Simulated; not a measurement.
**Geometry relaxation, with input and output: CH3BF2**

The run: geometry relaxation of CH3BF2. Method and program: RKS PBE0-D4/def2-TZVP.

Figures and captions count atoms from 1; the log counts them from 0 in places.

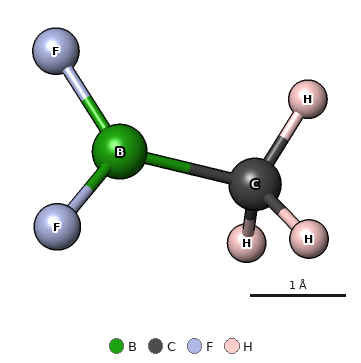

*The starting structure (ball-and-stick view, seen at a tilt).*

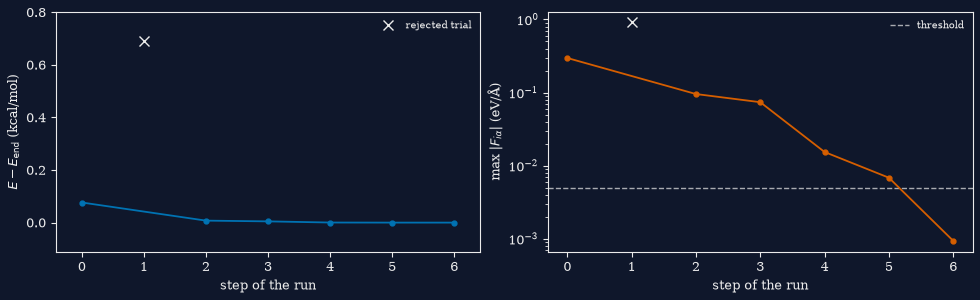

*Progress of the relaxation, step by step (the first geometry is step 0 here and step 1 in the log).*

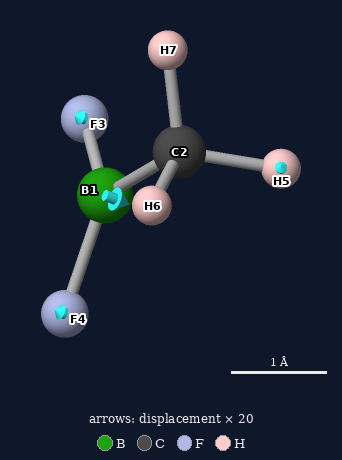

*The starting structure with the displacements as teal arrows, magnified 20 times (ball-and-stick view, seen at a tilt). The two geometries are laid on each other by the best rigid fit.*

Over 6 geometry steps the energy falls by 0.08 kcal/mol. The largest force component goes from 0.3 to 0.00094 eV/Å. The line search rejected the trial step at point 1 (counted from 0) and went back. The largest move after the best rigid fit is that of B1, 0.016 Å. Largest moves by element: B 0.016 Å, F 0.007 Å, H 0.004 Å, C 0.002 Å. (Atoms are counted from 1 in the order of the input.)

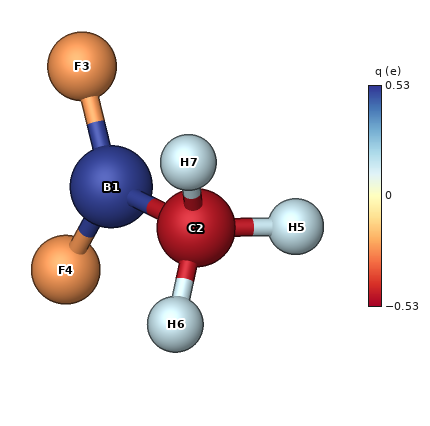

*Mulliken charges, as the colour of each atom (ball-and-stick view, seen at a tilt; atoms are numbered from 1 in the order of the input; Mulliken charges depend strongly on the basis).*

By element: B +0.50, C −0.47, F −0.24 and H +0.15 e.

These pictures come from the run below.

Input file:
```yaml
crystal:
  periodic: [false, false, false]
  atoms:
    - {symbol: B, position_ang: [-0.131359, -0.644312, -1.046288]}
    - {symbol: C, position_ang: [1.062720, 0.348770, -1.119733]}
    - {symbol: F, position_ang: [-1.347428, -0.315782, -1.456277]}
    - {symbol: F, position_ang: [0.019585, -1.899862, -0.651665]}
    - {symbol: H, position_ang: [1.539978, 0.260333, -2.102676]}
    - {symbol: H, position_ang: [1.823479, 0.122777, -0.371783]}
    - {symbol: H, position_ang: [0.735504, 1.383604, -1.013436]}
basis:
  gaussian: {orbitals: def2-TZVP}
hamiltonian: {xc: pbe0, dispersion: d4}
relax: {f_tol: 0.005, max_steps: 200}
```

Launch command:
```bash
dft run in.yaml --threads 8 --pin off --events-out ev --progress --plain --max-ram 19148MiB
```

The program's output:
```
Functional definition: PBE0
  name "PBE0"
  cite "Adamo & Barone, J. Chem. Phys. 110, 6158 (1999) doi:10.1063/1.478522"
  cite "Perdew, Burke & Ernzerhof, Phys. Rev. Lett. 77, 3865 (1996) doi:10.1103/PhysRevLett.77.3865"
  parent pbe
  parameter a = 0.25
  parameter kappa = 0.804
  parameter beta = 0.06672455060314922
  exchange = (1 - a)*pbe_x(kappa = kappa, mu = beta*pi^2/3) + a*exact_x
  correlation = pbe_c(beta = beta)
793 factors; their error is unknown
mean field evaluation 1: about -7189.6017 eV, gradient 5.6e1 eV
mean field evaluation 2: about -7188.6377 eV, gradient 6.0e1 eV
mean field evaluation 4: about -7195.2442 eV, gradient 2.2e0 eV
mean field evaluation 8: about -7195.2518 eV, gradient 4.1e-2 eV
mean field evaluation 16: about -7195.2699 eV, gradient 1.8e-5 eV
mean field -7195.26986269 eV, -264.4212903248 hartree, gradient 1.8e-5 eV, S^2 0.000000; 0 other end points of the search recorded, 0 dependent functions left out
the calculation of the forces begins
reference -7195.26988960 eV, -264.4212913137 hartree; 16, 16 occupied and 126, 126 virtual orbitals, 793 factors
relax step   1: F+E_penalty+E_count = -7195.33701672 eV  Δ(F+E_penalty+E_count) = +0.000e0 eV  max|allowed force component| = 2.969e-1 eV/Å  Δτ_max = 0.0000 Å  (26 SCF iters, accepted)
these checks for a lower state are left out or cut short: starts, cluster_reference, orbital_swaps, neighbouring_geometries, increment
793 factors; their error is unknown
mean field -7195.24320418 eV, -264.4203106425 hartree, gradient 1.6e-5 eV, S^2 0.000000; 0 other end points of the search recorded, 0 dependent functions left out
the calculation of the forces begins
reference -7195.24323114 eV, -264.4203116334 hartree; 16, 16 occupied and 126, 126 virtual orbitals, 793 factors
relax step   2: F+E_penalty+E_count = -7195.31032915 eV  Δ(F+E_penalty+E_count) = +2.669e-2 eV  max|allowed force component| = 9.086e-1 eV/Å  Δτ_max = 0.0673 Å  (28 SCF iters, rejected (line search))
these checks for a lower state are left out or cut short: starts, cluster_reference, orbital_swaps, neighbouring_geometries, increment
793 factors; their error is unknown
mean field -7195.27286398 eV, -264.4214006200 hartree, gradient 1.8e-5 eV, S^2 0.000000; 0 other end points of the search recorded, 0 dependent functions left out
the calculation of the forces begins
reference -7195.27289090 eV, -264.4214016093 hartree; 16, 16 occupied and 126, 126 virtual orbitals, 793 factors
relax step   3: F+E_penalty+E_count = -7195.34000680 eV  Δ(F+E_penalty+E_count) = -2.990e-3 eV  max|allowed force component| = 9.543e-2 eV/Å  Δτ_max = 0.0185 Å  (28 SCF iters, accepted)
these checks for a lower state are left out or cut short: starts, cluster_reference, orbital_swaps, neighbouring_geometries, increment
793 factors; their error is unknown
mean field evaluation 32: about -7195.2563 eV, gradient 2.9e-1 eV
mean field -7195.27297534 eV, -264.4214047125 hartree, gradient 1.8e-5 eV, S^2 0.000000; 0 other end points of the search recorded, 0 dependent functions left out
the calculation of the forces begins
reference -7195.27300226 eV, -264.4214057017 hartree; 16, 16 occupied and 126, 126 virtual orbitals, 793 factors
relax step   4: F+E_penalty+E_count = -7195.34013008 eV  Δ(F+E_penalty+E_count) = -1.233e-4 eV  max|allowed force component| = 7.381e-2 eV/Å  Δτ_max = 0.0016 Å  (29 SCF iters, accepted)
these checks for a lower state are left out or cut short: starts, cluster_reference, orbital_swaps, neighbouring_geometries, increment
793 factors; their error is unknown
mean field -7195.27315639 eV, -264.4214113659 hartree, gradient 1.8e-5 eV, S^2 0.000000; 0 other end points of the search recorded, 0 dependent functions left out
the calculation of the forces begins
reference -7195.27318330 eV, -264.4214123550 hartree; 16, 16 occupied and 126, 126 virtual orbitals, 793 factors
relax step   5: F+E_penalty+E_count = -7195.34032023 eV  Δ(F+E_penalty+E_count) = -1.902e-4 eV  max|allowed force component| = 1.537e-2 eV/Å  Δτ_max = 0.0054 Å  (29 SCF iters, accepted)
these checks for a lower state are left out or cut short: starts, cluster_reference, orbital_swaps, neighbouring_geometries, increment
793 factors; their error is unknown
mean field -7195.27316949 eV, -264.4214118474 hartree, gradient 1.8e-5 eV, S^2 0.000000; 0 other end points of the search recorded, 0 dependent functions left out
the calculation of the forces begins
reference -7195.27319641 eV, -264.4214128366 hartree; 16, 16 occupied and 126, 126 virtual orbitals, 793 factors
relax step   6: F+E_penalty+E_count = -7195.34033280 eV  Δ(F+E_penalty+E_count) = -1.257e-5 eV  max|allowed force component| = 6.836e-3 eV/Å  Δτ_max = 0.0010 Å  (30 SCF iters, accepted)
these checks for a lower state are left out or cut short: starts, cluster_reference, orbital_swaps, neighbouring_geometries, increment
793 factors; their error is unknown
mean field -7195.27317162 eV, -264.4214119258 hartree, gradient 1.8e-5 eV, S^2 0.000000; 0 other end points of the search recorded, 0 dependent functions left out
the calculation of the forces begins
reference -7195.27319854 eV, -264.4214129150 hartree; 16, 16 occupied and 126, 126 virtual orbitals, 793 factors
relax step   7: F+E_penalty+E_count = -7195.34033408 eV  Δ(F+E_penalty+E_count) = -1.281e-6 eV  max|allowed force component| = 9.374e-4 eV/Å  Δτ_max = 0.0005 Å  (30 SCF iters, accepted)
793 factors; their error is unknown
mean field evaluation 64: about -7195.2732 eV, gradient 2.8e-3 eV
mean field -7195.27317162 eV, -264.4214119258 hartree, gradient 1.8e-5 eV, S^2 0.000000; 1 other end points of the search recorded, 0 dependent functions left out
the calculation of the forces begins
reference -7195.27319854 eV, -264.4214129150 hartree; 16, 16 occupied and 126, 126 virtual orbitals, 793 factors
Total energy: -7195.34036100 eV, -264.4238810898 hartree
Atom 0 at    -0.129310    -0.650106    -1.061154 Å, force     0.000937     0.000767    -0.000079 eV/Å
Atom 1 at     1.061470     0.347857    -1.119423 Å, force    -0.000598    -0.000700    -0.000364 eV/Å
Atom 2 at    -1.348173    -0.313383    -1.449932 Å, force    -0.000447     0.000251    -0.000192 eV/Å
Atom 3 at     0.018674    -1.897263    -0.645385 Å, force     0.000183    -0.000482     0.000185 eV/Å
Atom 4 at     1.542357     0.263271    -2.100942 Å, force    -0.000253     0.000079     0.000580 eV/Å
Atom 5 at     1.822688     0.122200    -0.371721 Å, force    -0.000086     0.000247    -0.000170 eV/Å
Atom 6 at     0.734772     1.382953    -1.013302 Å, force     0.000265    -0.000162     0.000041 eV/Å
Dipole moment:     0.269018     0.222083    -0.019769 e Å
```

Trajectory as extended XYZ (Å, eV, eV/Å), 7 frames, from step=1 to step=7:
```
7
Properties=species:S:1:pos:R:3:forces:R:3 step=1 energy=-7195.33702
B    -0.1314   -0.6443   -1.0463   -0.0107  -0.1611  -0.2969
C     1.0627    0.3488   -1.1197   -0.0490   0.0186   0.1191
F    -1.3474   -0.3158   -1.4563    0.0526   0.0253   0.1079
F     0.0196   -1.8999   -0.6517   -0.0120   0.1009   0.0696
H     1.5400    0.2603   -2.1027   -0.0287  -0.0198   0.0101
H     1.8235    0.1228   -0.3718    0.0227   0.0195  -0.0057
H     0.7355    1.3836   -1.0134    0.0251   0.0166  -0.0041
7
Properties=species:S:1:pos:R:3:forces:R:3 step=2 energy=-7195.31033 accepted=F
B    -0.1179   -0.6646   -1.1091   -0.3594   0.1507   0.9086
C     1.0642    0.3465   -1.1267    0.0487  -0.1158  -0.3110
F    -1.3566   -0.3073   -1.4257    0.2319  -0.1132  -0.2380
F     0.0111   -1.8922   -0.6206    0.0660   0.0795  -0.3358
H     1.5613    0.2793   -2.1014    0.0781   0.0713   0.0077
H     1.8140    0.1166   -0.3685   -0.0284  -0.0413  -0.0132
H     0.7264    1.3771   -1.0099   -0.0370  -0.0312  -0.0183
7
Properties=species:S:1:pos:R:3:forces:R:3 step=3 energy=-7195.34001
B    -0.1278   -0.6500   -1.0635   -0.0954  -0.0667   0.0326
C     1.0630    0.3481   -1.1215   -0.0216  -0.0173   0.0021
F    -1.3504   -0.3135   -1.4479    0.0939  -0.0114   0.0117
F     0.0171   -1.8981   -0.6431    0.0090   0.0875  -0.0384
H     1.5459    0.2658   -2.1021    0.0015   0.0028   0.0033
H     1.8212    0.1213   -0.3711    0.0068   0.0021  -0.0055
H     0.7334    1.3820   -1.0127    0.0059   0.0030  -0.0059
7
Properties=species:S:1:pos:R:3:forces:R:3 step=4 energy=-7195.34013
B    -0.1278   -0.6500   -1.0635   -0.0738  -0.0479   0.0323
C     1.0625    0.3478   -1.1213   -0.0059  -0.0104  -0.0105
F    -1.3493   -0.3124   -1.4481    0.0641  -0.0169   0.0063
F     0.0185   -1.8973   -0.6430   -0.0009   0.0589  -0.0321
H     1.5454    0.2653   -2.1021   -0.0016   0.0041   0.0108
H     1.8206    0.1205   -0.3711    0.0098   0.0052  -0.0030
H     0.7325    1.3815   -1.0128    0.0083   0.0069  -0.0038
7
Properties=species:S:1:pos:R:3:forces:R:3 step=5 energy=-7195.34032
B    -0.1290   -0.6498   -1.0610   -0.0104  -0.0074   0.0029
C     1.0615    0.3482   -1.1187   -0.0053  -0.0124  -0.0154
F    -1.3480   -0.3131   -1.4505    0.0106  -0.0050   0.0041
F     0.0192   -1.8974   -0.6457   -0.0034   0.0112  -0.0042
H     1.5412    0.2623   -2.1008    0.0021   0.0038   0.0039
H     1.8229    0.1221   -0.3717    0.0060   0.0016   0.0060
H     0.7348    1.3831   -1.0134    0.0003   0.0082   0.0027
7
Properties=species:S:1:pos:R:3:forces:R:3 step=6 energy=-7195.34033
B    -0.1292   -0.6500   -1.0611   -0.0068  -0.0055   0.0008
C     1.0613    0.3479   -1.1192    0.0047   0.0032  -0.0018
F    -1.3481   -0.3133   -1.4501    0.0026  -0.0006   0.0009
F     0.0188   -1.8973   -0.6455   -0.0002   0.0027  -0.0007
H     1.5420    0.2630   -2.1008    0.0005   0.0005   0.0002
H     1.8228    0.1223   -0.3717   -0.0006   0.0001   0.0002
H     0.7349    1.3830   -1.0133   -0.0002  -0.0004   0.0004
7
Properties=species:S:1:pos:R:3:forces:R:3 step=7 energy=-7195.34033
B    -0.1293   -0.6501   -1.0612    0.0009   0.0008  -0.0001
C     1.0615    0.3479   -1.1194   -0.0006  -0.0007  -0.0004
F    -1.3482   -0.3134   -1.4499   -0.0004   0.0003  -0.0002
F     0.0187   -1.8973   -0.6454    0.0002  -0.0005   0.0002
H     1.5424    0.2633   -2.1009   -0.0003   0.0001   0.0006
H     1.8227    0.1222   -0.3717   -0.0001   0.0002  -0.0002
H     0.7348    1.3830   -1.0133    0.0003  -0.0002   0.0000
```

Summary:

```tsv
quantity	value
outcome	converged
total energy	−7195.3404 eV
mean-field energy	−7195.2732 eV
dispersion energy	−0.0672 eV
SCF solution under orbital rotations	stable
largest force (length of the vector) at the end	0.001 eV/Å
dipole moment	1.68 D
hardware	8 threads of Intel Xeon @ 2.50GHz, 31 GiB of memory available, shared host
wall time	6 s (CPU time 34 s)
peak memory	0.55 GiB
```
